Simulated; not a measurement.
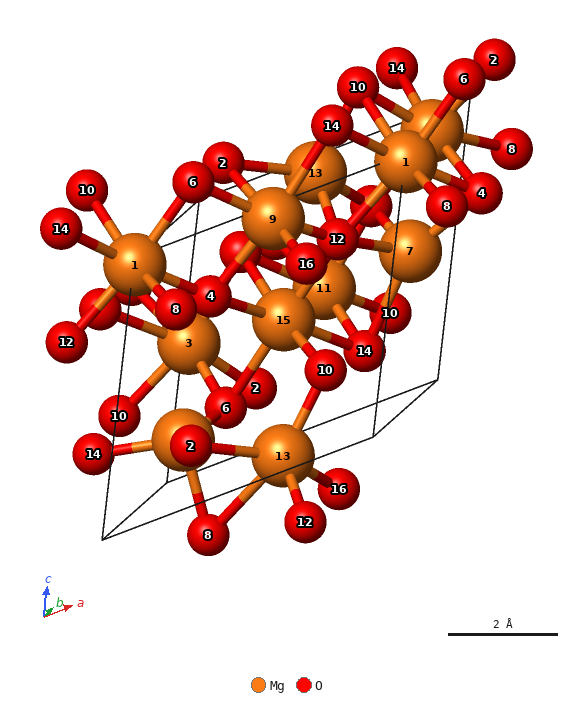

**Figure 1.** The input geometry (ball-and-stick view of the cell of the calculation, seen slightly off an axis; bonded neighbours outside the cell are drawn too; atoms are numbered from 1 in the order of the input).

# Mg9O8: molecular dynamics (part 1 of 2)

The run: molecular dynamics of Mg9O8 (defect cell, 17 atoms in the cell). Method and program: DFT PBE-D3(BJ), scalar-relativistic, plane waves, PAW, PAW set soft_1, no spin polarisation.

The structure derives from an entry of the Crystallography Open Database. One setting was made poor on purpose. It belongs to a series of runs on one base structure; here: dynamics from the last frame of the run before. Figures and captions count atoms from 1; the log counts them from 0 in places.

Input:
```yaml
accuracy: low
crystal:
  lattice:
    - [0.0, 3.916, 3.916]
    - [3.916, 0.0, 3.916]
    - [3.916, 3.916, 0.0]
  atoms:
    - { symbol: Mg, position: [-0.00579093, 0.04833096, -0.03364715] }
    - { symbol: O, position: [0.24612028, 0.24775697, 0.19394564] }
    - { symbol: Mg, position: [0.02576024, -0.00976429, 0.48611598] }
    - { symbol: O, position: [0.25400611, 0.25419374, 0.71776236] }
    - { symbol: Mg, position: [-0.01521425, 0.4803761, -0.00913478] }
    - { symbol: O, position: [0.23406923, 0.82415044, 0.21559757] }
    - { symbol: Mg, position: [-0.0537978, 0.51514457, 0.57225541] }
    - { symbol: O, position: [0.23892712, 0.75173858, 0.77891961] }
    - { symbol: Mg, position: [0.51473905, 0.01642982, -0.05400548] }
    - { symbol: O, position: [0.73310879, 0.2435588, 0.28397058] }
    - { symbol: Mg, position: [0.52454818, -0.01360026, 0.49898605] }
    - { symbol: O, position: [0.72144993, 0.24583887, 0.75105177] }
    - { symbol: Mg, position: [0.5648773, 0.42921796, 0.00568656] }
    - { symbol: O, position: [0.75410197, 0.78172383, 0.23516488] }
    - { symbol: Mg, position: [0.48634228, 0.52235556, 0.49626119] }
    - { symbol: O, position: [0.71990136, 0.76246872, 0.76363969] }
    - { symbol: Mg, position: [0.13687016, 0.58879845, 0.18462214] }
basis:
  ecutwfc: 420.0
kpoints:
  mp_grid: { grid: [2, 2, 2] }
hamiltonian:
  xc: pbe
  dispersion: d3bj
  pseudopotentials: { kind: paw, paw: { folder: soft_1 } }
scf:
  occupations: { method: fermi_dirac, width: 0.02 }
  lower_state_search: "off"
  max_iter: 65
md:
  timestep: 1
  n_steps: 200
  ensemble: nvt_langevin
  temperature: 2100.0
  initial_velocities: maxwell_boltzmann
  seed: 119628
  friction: 1.0
```

Hardware: 1 thread of Intel Xeon (Granite Rapids), 96 GiB of memory available, shared host.

Run as:
```bash
dft run input.yaml --threads 1 --pin off --max-ram 3072MiB --backend cpu --events-out ev --progress --plain --runs-dir out
```

The program's output:
```
Warning: md: disabling space-group detection — thermal motion breaks the input geometry's symmetry, so no spatial operation reduces the k-mesh or symmetrises the density; time reversal is kept, so that k and −k are solved as one point where they differ and the mesh holds both, and exact exchange and, on two spinor components, a DFT+U term hold to it where the run has them: on two components no moment then forms, and a state that bears one, which a typed moment (crystal.atoms[].spin; refused beside efield: under a hybrid functional) reaches, can lie lower, under hf by electronvolts; crystal.symmetry.detect: false (a key that needs symmetry detection or time reversal refuses this as the deck is read) with time_reversal: false beside it drops time reversal too
Engine: dft, x86_64-unknown-linux-gnu
Pseudopotentials: kind: paw
Pseudopotential: Mg, paw, valence charge 10, recommended cutoff 420 eV (normal), [file]
Pseudopotential: O, paw, valence charge 6, recommended cutoff 420 eV (normal), [file]
Functional definition: PBE
  parameter kappa = 0.804
  parameter beta = 0.06672455060314922
  exchange = pbe_x(kappa = kappa, mu = beta*pi^2/3)
  correlation = pbe_c(beta = beta)
Crystal: 17 atoms, lattice volume = 120.104 Å³
Basis set: ecut = 420 eV, 2397 PW (Γ), exchange–correlation on 80×80×80 points (8 copies of the dense FFT grid, shifted against one another)
Bands: 86, of which v1, the nominal top of the filled ones, is band 69 counted from 1 (68 counted from 0)
Symmetry: 1 space group operations
k-points: 8
Non-local potential: Mg, projectors of the file, l = 0: 3, l = 1: 2, l = 2: 1
Non-local potential: O, projectors of the file, l = 0: 2, l = 1: 2, l = 2: 1
PAW form: soft (Blöchl's): semilocal exchange-correlation on the pseudo side does not see the compensation charge
PAW one-centre angular grid: Mg, 110 points (default); XC on 64 Gauss nodes
PAW one-centre angular grid: O, 110 points (default); XC on 64 Gauss nodes
Initial density: superposition of atomic densities (chi_scale 0.1, normalization cell, long waves kept (reshape's long-wave potential 0.06 eV rms))
Initial wavefunctions: pseudopotential atomic-orbital guess
Functional: x = pbe(κ = 0.804, μ = 0.2195149727645171), c = pbe(β = 0.06672455060314922)
SCF iter   1: F=—  HF=-21854.165315 eV  |F-HF|=—  |Δ(HF+E_count)|=         —  Δρ=8.86e-2  dr2=9.31e0  ethr=3.10e-3  ⟨swp⟩=6.0  Hψ=2698  notcnv=0  defer=39
preconditioner: auto → Resta (q_TF=auto, 2.792 Å⁻¹)  ε∞=3.4  [insulator: Δε(μ)=0.074 eV  Ē_g=17.797 eV  σ=0.020 eV  W_gap=0.72  n_scr=58 (ndim 8)  ℏωp=27.5 eV  f_vac=0.000  D(μ)=5.60/eV (n_scr^D=58)  ε∞_Penn≈3.4]
SCF iter   2: F=—  HF=-21852.184639 eV  |F-HF|=—  |Δ(HF+E_count)|=    1.98e0  Δρ=4.55e-2  dr2=2.81e0  ethr=3.10e-3  ⟨swp⟩=3.5  Hψ=1368  notcnv=0  defer=73
preconditioner: auto → Kerker (q_TF=auto, 2.792 Å⁻¹)  [metal: Δε(μ)=0.006 eV  Ē_g=17.747 eV  σ=0.020 eV  W_gap=0.08  n_scr=58 (ndim 8)  ℏωp=27.5 eV  f_vac=0.000  D(μ)=11.23/eV (n_scr^D=136)]
SCF iter   3: F=—  HF=-21851.949765 eV  |F-HF|=—  |Δ(HF+E_count)|=   2.35e-1  Δρ=1.50e-2  dr2=3.04e-1  ethr=2.03e-3  ⟨swp⟩=3.4  Hψ=929  notcnv=0  defer=73
SCF iter   4: F=—  HF=-21851.925619 eV  |F-HF|=—  |Δ(HF+E_count)|=   2.41e-2  Δρ=5.63e-3  dr2=3.94e-2  ethr=2.21e-4  ⟨swp⟩=2.8  Hψ=838  notcnv=0  defer=63
SCF iter   5: F=—  HF=-21851.923555 eV  |F-HF|=—  |Δ(HF+E_count)|=   2.06e-3  Δρ=1.76e-3  dr2=7.64e-3  ethr=2.85e-5  ⟨swp⟩=3.2  Hψ=1102  notcnv=0  defer=63
SCF iter   6: F=—  HF=-21851.922188 eV  |F-HF|=—  |Δ(HF+E_count)|=   1.37e-3  Δρ=5.92e-4  dr2=9.38e-4  ethr=5.54e-6  ⟨swp⟩=2.8  Hψ=1157  notcnv=0  defer=63
SCF iter   7: F=—  HF=-21851.921908 eV  |F-HF|=—  |Δ(HF+E_count)|=   2.80e-4  Δρ=2.59e-4  dr2=1.65e-4  ethr=6.80e-7  ⟨swp⟩=2.0  Hψ=874  notcnv=0  defer=63
SCF iter   8: F=—  HF=-21851.921871 eV  |F-HF|=—  |Δ(HF+E_count)|=   3.69e-5  Δρ=8.44e-5  dr2=1.59e-5  ethr=1.19e-7  ⟨swp⟩=2.0  Hψ=1107  notcnv=0  defer=63
SCF iter   9: F=—  HF=-21851.921893 eV  |F-HF|=—  |Δ(HF+E_count)|=   2.25e-5  Δρ=3.18e-5  dr2=1.88e-6  ethr=1.15e-8  ⟨swp⟩=2.0  Hψ=1191  notcnv=0  defer=63
SCF iter  10: F=—  HF=-21851.921893 eV  |F-HF|=—  |Δ(HF+E_count)|=   4.34e-7  Δρ=1.14e-5  dr2=2.93e-7  ethr=1.36e-9  ⟨swp⟩=2.0  Hψ=1155  notcnv=0  defer=63
SCF iter  11: F=—  HF=-21851.921893 eV  |F-HF|=—  |Δ(HF+E_count)|=   6.43e-8  Δρ=3.62e-6  dr2=2.63e-8  ethr=2.12e-10  ⟨swp⟩=2.0  Hψ=1156  notcnv=0  defer=63
SCF iter  12: F=-21851.921893 eV  HF=-21851.921893 eV  |F-HF|=2.16e-9  |Δ(HF+E_count)|=   3.60e-9  Δρ=1.29e-6  dr2=3.69e-9  ethr=1.23e-11  ⟨swp⟩=4.0  Hψ=2378  notcnv=0
SCF 1 converged in 12 iterations: F = -21851.921893 eV  dr2 = 3.69e-9
  greatest PAW one-centre occupation: 1.003 electrons in one spin orbital (limit 2), on the Mg atom at site 16 (counted from 0), in its partial waves of l = 1
md step     0: t =     0.00 fs  T =  1976.5 K  F+E_penalty+E_count = -21851.92189287 eV  E_kin = 4.343136 eV  (12 SCF iters)
Initial density: handed on by an earlier stage of this run
Initial wavefunctions: those handed on with the density
iter 1 solved again at ethr=1.16e-5 eV; its pass at ethr=3.10e-3 eV (dr2=1.60e-2 eV) is discarded
SCF iter   1: F=—  HF=-21851.981866 eV  |F-HF|=—  |Δ(HF+E_count)|=         —  Δρ=3.86e-3  dr2=1.63e-2  ethr=1.16e-5  ⟨swp⟩=3.5  Hψ=3430  notcnv=0
preconditioner: auto → Resta (q_TF=auto, 2.792 Å⁻¹)  ε∞=3.4  [insulator: Δε(μ)=0.072 eV  Ē_g=17.709 eV  σ=0.020 eV  W_gap=0.65  n_scr=58 (ndim 8)  ℏωp=27.5 eV  f_vac=0.000  D(μ)=11.47/eV (n_scr^D=136)  ε∞_Penn≈3.4]
SCF iter   2: F=—  HF=-21851.979230 eV  |F-HF|=—  |Δ(HF+E_count)|=   2.64e-3  Δρ=2.14e-3  dr2=5.84e-3  ethr=1.16e-5  ⟨swp⟩=2.1  Hψ=925  notcnv=0
SCF iter   3: F=—  HF=-21851.978754 eV  |F-HF|=—  |Δ(HF+E_count)|=   4.76e-4  Δρ=1.41e-3  dr2=3.24e-3  ethr=4.23e-6  ⟨swp⟩=2.1  Hψ=817  notcnv=0
SCF iter   4: F=—  HF=-21851.978406 eV  |F-HF|=—  |Δ(HF+E_count)|=   3.48e-4  Δρ=3.52e-4  dr2=1.48e-4  ethr=2.35e-6  ⟨swp⟩=1.2  Hψ=691  notcnv=0
SCF iter   5: F=—  HF=-21851.978389 eV  |F-HF|=—  |Δ(HF+E_count)|=   1.67e-5  Δρ=1.22e-4  dr2=9.09e-6  ethr=1.07e-7  ⟨swp⟩=2.6  Hψ=936  notcnv=0
SCF iter   6: F=—  HF=-21851.978425 eV  |F-HF|=—  |Δ(HF+E_count)|=   3.63e-5  Δρ=3.56e-5  dr2=1.08e-6  ethr=6.58e-9  ⟨swp⟩=2.0  Hψ=892  notcnv=0
SCF iter   7: F=—  HF=-21851.978425 eV  |F-HF|=—  |Δ(HF+E_count)|=   6.91e-8  Δρ=9.60e-6  dr2=6.28e-8  ethr=7.83e-10  ⟨swp⟩=2.0  Hψ=933  notcnv=0
SCF iter   8: F=-21851.978425 eV  HF=-21851.978425 eV  |F-HF|=5.06e-10  |Δ(HF+E_count)|=   2.07e-8  Δρ=2.76e-6  dr2=6.88e-9  ethr=1.23e-11  ⟨swp⟩=4.2  Hψ=2390  notcnv=0
SCF 2 converged in 8 iterations: F = -21851.978425 eV  dr2 = 6.88e-9
md step     1: t =     1.00 fs  T =  1794.7 K  F+E_penalty+E_count = -21851.97842541 eV  E_kin = 3.943686 eV  (8 SCF iters)
[... from here on the SCF iterations and repeated set-up lines of each step are left out, up to the last step ...]
md step     2: t =     2.00 fs  T =  2190.8 K  F+E_penalty+E_count = -21851.88529125 eV  E_kin = 4.814160 eV  (8 SCF iters)
md step     3: t =     3.00 fs  T =  2614.0 K  F+E_penalty+E_count = -21851.73430973 eV  E_kin = 5.743966 eV  (9 SCF iters)
md step     4: t =     4.00 fs  T =  2558.8 K  F+E_penalty+E_count = -21851.61601964 eV  E_kin = 5.622823 eV  (9 SCF iters)
md step     5: t =     5.00 fs  T =  1788.7 K  F+E_penalty+E_count = -21851.59268616 eV  E_kin = 3.930442 eV  (9 SCF iters)
md step     6: t =     6.00 fs  T =  1995.4 K  F+E_penalty+E_count = -21851.63368398 eV  E_kin = 4.384743 eV  (9 SCF iters)
md step     7: t =     7.00 fs  T =  1718.9 K  F+E_penalty+E_count = -21851.60891417 eV  E_kin = 3.777051 eV  (8 SCF iters)
md step     8: t =     8.00 fs  T =  1495.6 K  F+E_penalty+E_count = -21851.59200393 eV  E_kin = 3.286433 eV  (7 SCF iters)
md step     9: t =     9.00 fs  T =  2018.7 K  F+E_penalty+E_count = -21851.65238906 eV  E_kin = 4.435879 eV  (8 SCF iters)
md step    10: t =    10.00 fs  T =  1633.8 K  F+E_penalty+E_count = -21851.71241853 eV  E_kin = 3.590246 eV  (8 SCF iters)
md step    11: t =    11.00 fs  T =  2031.9 K  F+E_penalty+E_count = -21851.65654690 eV  E_kin = 4.465031 eV  (7 SCF iters)
md step    12: t =    12.00 fs  T =  1730.0 K  F+E_penalty+E_count = -21851.49188769 eV  E_kin = 3.801598 eV  (8 SCF iters)
md step    13: t =    13.00 fs  T =  2152.0 K  F+E_penalty+E_count = -21851.38628411 eV  E_kin = 4.728758 eV  (8 SCF iters)
md step    14: t =    14.00 fs  T =  2237.8 K  F+E_penalty+E_count = -21851.29449564 eV  E_kin = 4.917473 eV  (8 SCF iters)
md step    15: t =    15.00 fs  T =  1736.4 K  F+E_penalty+E_count = -21851.20881876 eV  E_kin = 3.815558 eV  (9 SCF iters)
md step    16: t =    16.00 fs  T =  2174.6 K  F+E_penalty+E_count = -21851.16427063 eV  E_kin = 4.778408 eV  (8 SCF iters)
md step    17: t =    17.00 fs  T =  1956.8 K  F+E_penalty+E_count = -21851.13564605 eV  E_kin = 4.299894 eV  (7 SCF iters)
md step    18: t =    18.00 fs  T =  2344.6 K  F+E_penalty+E_count = -21851.13226288 eV  E_kin = 5.152158 eV  (7 SCF iters)
md step    19: t =    19.00 fs  T =  2157.4 K  F+E_penalty+E_count = -21851.04350172 eV  E_kin = 4.740784 eV  (7 SCF iters)
md step    20: t =    20.00 fs  T =  1652.7 K  F+E_penalty+E_count = -21850.97760017 eV  E_kin = 3.631646 eV  (8 SCF iters)
md step    21: t =    21.00 fs  T =  1548.2 K  F+E_penalty+E_count = -21851.02885296 eV  E_kin = 3.401999 eV  (7 SCF iters)
md step    22: t =    22.00 fs  T =  2754.9 K  F+E_penalty+E_count = -21851.06651238 eV  E_kin = 6.053682 eV  (7 SCF iters)
md step    23: t =    23.00 fs  T =  3096.4 K  F+E_penalty+E_count = -21851.03755513 eV  E_kin = 6.804179 eV  (7 SCF iters)
md step    24: t =    24.00 fs  T =  2771.9 K  F+E_penalty+E_count = -21851.03447898 eV  E_kin = 6.090974 eV  (7 SCF iters)
md step    25: t =    25.00 fs  T =  2452.7 K  F+E_penalty+E_count = -21850.99492758 eV  E_kin = 5.389684 eV  (7 SCF iters)
md step    26: t =    26.00 fs  T =  1046.1 K  F+E_penalty+E_count = -21850.96421024 eV  E_kin = 2.298662 eV  (7 SCF iters)
md step    27: t =    27.00 fs  T =  1544.2 K  F+E_penalty+E_count = -21851.07303657 eV  E_kin = 3.393285 eV  (7 SCF iters)
md step    28: t =    28.00 fs  T =  1986.1 K  F+E_penalty+E_count = -21851.15533647 eV  E_kin = 4.364341 eV  (7 SCF iters)
md step    29: t =    29.00 fs  T =  2325.0 K  F+E_penalty+E_count = -21851.30871952 eV  E_kin = 5.109087 eV  (7 SCF iters)
md step    30: t =    30.00 fs  T =  1741.1 K  F+E_penalty+E_count = -21851.45298130 eV  E_kin = 3.825850 eV  (8 SCF iters)
md step    31: t =    31.00 fs  T =  2292.0 K  F+E_penalty+E_count = -21851.42996257 eV  E_kin = 5.036378 eV  (7 SCF iters)
md step    32: t =    32.00 fs  T =  2257.1 K  F+E_penalty+E_count = -21851.31045979 eV  E_kin = 4.959818 eV  (7 SCF iters)
md step    33: t =    33.00 fs  T =  1937.3 K  F+E_penalty+E_count = -21851.23912533 eV  E_kin = 4.257132 eV  (7 SCF iters)
md step    34: t =    34.00 fs  T =  1284.4 K  F+E_penalty+E_count = -21851.15579617 eV  E_kin = 2.822316 eV  (7 SCF iters)
md step    35: t =    35.00 fs  T =  1247.9 K  F+E_penalty+E_count = -21851.07289842 eV  E_kin = 2.742053 eV  (7 SCF iters)
md step    36: t =    36.00 fs  T =  1906.2 K  F+E_penalty+E_count = -21851.16608414 eV  E_kin = 4.188678 eV  (8 SCF iters)
md step    37: t =    37.00 fs  T =  1544.4 K  F+E_penalty+E_count = -21851.27380778 eV  E_kin = 3.393656 eV  (8 SCF iters)
md step    38: t =    38.00 fs  T =  1849.1 K  F+E_penalty+E_count = -21851.37984288 eV  E_kin = 4.063185 eV  (9 SCF iters)
md step    39: t =    39.00 fs  T =  1723.2 K  F+E_penalty+E_count = -21851.51249475 eV  E_kin = 3.786650 eV  (8 SCF iters)
md step    40: t =    40.00 fs  T =  2319.6 K  F+E_penalty+E_count = -21851.53794717 eV  E_kin = 5.097128 eV  (9 SCF iters)
md step    41: t =    41.00 fs  T =  2238.4 K  F+E_penalty+E_count = -21851.50861365 eV  E_kin = 4.918733 eV  (8 SCF iters)
md step    42: t =    42.00 fs  T =  1770.3 K  F+E_penalty+E_count = -21851.46692937 eV  E_kin = 3.890116 eV  (8 SCF iters)
md step    43: t =    43.00 fs  T =  2633.0 K  F+E_penalty+E_count = -21851.43566998 eV  E_kin = 5.785705 eV  (9 SCF iters)
md step    44: t =    44.00 fs  T =  1434.0 K  F+E_penalty+E_count = -21851.48513616 eV  E_kin = 3.151006 eV  (8 SCF iters)
md step    45: t =    45.00 fs  T =  2301.9 K  F+E_penalty+E_count = -21851.58792259 eV  E_kin = 5.058267 eV  (8 SCF iters)
md step    46: t =    46.00 fs  T =  1581.0 K  F+E_penalty+E_count = -21851.69441709 eV  E_kin = 3.474076 eV  (8 SCF iters)
md step    47: t =    47.00 fs  T =  1658.1 K  F+E_penalty+E_count = -21851.82471318 eV  E_kin = 3.643571 eV  (8 SCF iters)
md step    48: t =    48.00 fs  T =  2344.4 K  F+E_penalty+E_count = -21851.89605850 eV  E_kin = 5.151676 eV  (7 SCF iters)
md step    49: t =    49.00 fs  T =  1930.7 K  F+E_penalty+E_count = -21851.92736920 eV  E_kin = 4.242453 eV  (8 SCF iters)
md step    50: t =    50.00 fs  T =  1659.5 K  F+E_penalty+E_count = -21851.96291623 eV  E_kin = 3.646609 eV  (8 SCF iters)
md step    51: t =    51.00 fs  T =  3300.6 K  F+E_penalty+E_count = -21852.09514062 eV  E_kin = 7.252811 eV  (8 SCF iters)
md step    52: t =    52.00 fs  T =  3585.9 K  F+E_penalty+E_count = -21852.29968864 eV  E_kin = 7.879640 eV  (9 SCF iters)
md step    53: t =    53.00 fs  T =  2255.2 K  F+E_penalty+E_count = -21852.33216563 eV  E_kin = 4.955512 eV  (9 SCF iters)
md step    54: t =    54.00 fs  T =  1514.8 K  F+E_penalty+E_count = -21852.20071833 eV  E_kin = 3.328694 eV  (9 SCF iters)
md step    55: t =    55.00 fs  T =  2088.6 K  F+E_penalty+E_count = -21852.06539686 eV  E_kin = 4.589423 eV  (9 SCF iters)
md step    56: t =    56.00 fs  T =  1496.0 K  F+E_penalty+E_count = -21852.02120349 eV  E_kin = 3.287373 eV  (9 SCF iters)
md step    57: t =    57.00 fs  T =  1882.4 K  F+E_penalty+E_count = -21852.02307919 eV  E_kin = 4.136371 eV  (9 SCF iters)
md step    58: t =    58.00 fs  T =  1961.8 K  F+E_penalty+E_count = -21852.00613395 eV  E_kin = 4.311002 eV  (8 SCF iters)
md step    59: t =    59.00 fs  T =  2193.8 K  F+E_penalty+E_count = -21851.91842153 eV  E_kin = 4.820776 eV  (8 SCF iters)
md step    60: t =    60.00 fs  T =  1761.9 K  F+E_penalty+E_count = -21851.89551106 eV  E_kin = 3.871719 eV  (9 SCF iters)
md step    61: t =    61.00 fs  T =  2333.0 K  F+E_penalty+E_count = -21851.89827286 eV  E_kin = 5.126602 eV  (8 SCF iters)
md step    62: t =    62.00 fs  T =  2917.7 K  F+E_penalty+E_count = -21851.84830848 eV  E_kin = 6.411486 eV  (8 SCF iters)
```

Run time: the PBE-D3(BJ) dynamics run behind this (17 atoms in its input) took 7.2 min of wall time on one thread of Intel Xeon 6975P-C (Granite Rapids). The machine was shared, so the time is rough. The program was a development build.
